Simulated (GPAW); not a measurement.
# X-ray absorption near the S K edge of CdS: what the core hole does

Hawleyite (CdS), cubic, space group F4̄3m (No. 216), with a = 5.833 Å. The absorbing S atom has four Cd at 2.53 Å as nearest neighbours. The S K edge was computed with PBE in GPAW, from dipole transitions into the empty bands. Each line is drawn as a Gaussian of 0.9 eV full width that widens to 3.5 eV at 25 eV.

Both curves are for the same site and scaled to the same mean over the first 20 eV, so a change of the whole doesn't show. Each counts energy from its own lowest empty level.

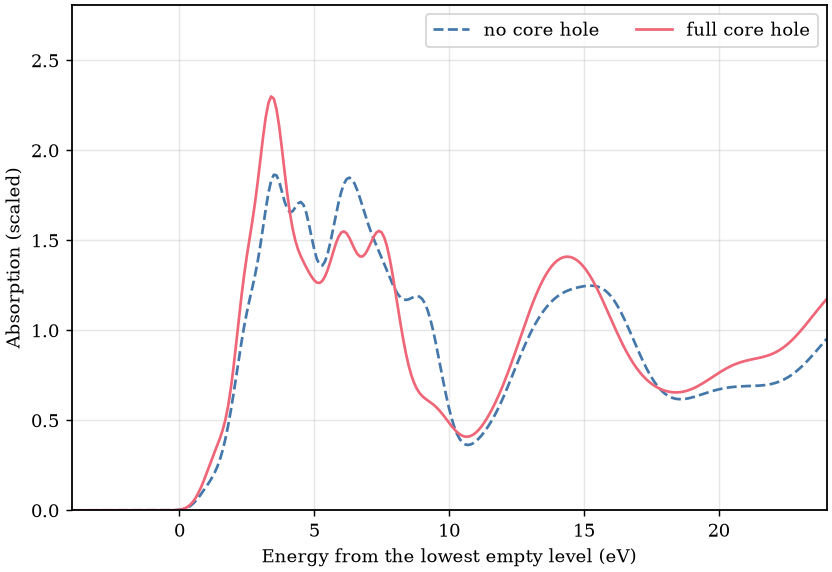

Point by point the curves differ by up to 23 % of the greatest height. A strong maximum stays near 3.4 eV. With holes 5.8 Å apart the shape may not be converged with the size of the cell.

Run times and hardware (GPAW, PBE, CdS, cutoff 430 eV), all on 4 MPI ranks of AMD EPYC 9R14 (Zen 4), shared host:

| run | atoms | k-mesh | spectrum's k-mesh | empty bands | core hole | wall time |
| --- | --- | --- | --- | --- | --- | --- |
| SCF | 2 | 7×7×7 | – | – | – | 3.9 s |
| core-level spectrum | 2 | 7×7×7 | 7×7×7 | 33 | – | 8.5 s |
| core-level spectrum | 8 | 3×3×3 | 4×4×4 | 121 | FCH | 27 s |
